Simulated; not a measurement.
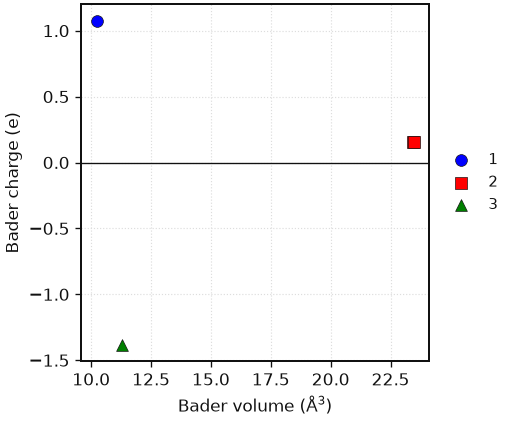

Bader charges of the atoms (positive: electrons lost), against the volumes of their basins.

System: Hf2MgO, space group P-6m2 (No. 187), 4 atoms in the cell; a = 3.05 Å, b = 3.05 Å, c = 8.49 Å, α = 90.00°, β = 90.00°, γ = 120.00°.

Computed with an electronic-structure code: DFT PBE, scalar-relativistic, plane waves, PAW, no spin polarisation, 18×18×6 k mesh.

**Which number is which element?**

1 is Mg; 2 is Hf; 3 is O. The Bader charges are Mg +1.08 e, Hf +0.15 e and O −1.38 e.

The structure is an invented one, so it need not be a known or stable phase. Spin-orbit coupling is left out, which matters for Hf.

The PBE single point behind this (4 atoms in its input) took 2 min on one thread of Arm Neoverse V2, with a peak memory of 0.73 GiB. The host was shared with other jobs. The program was a development build.
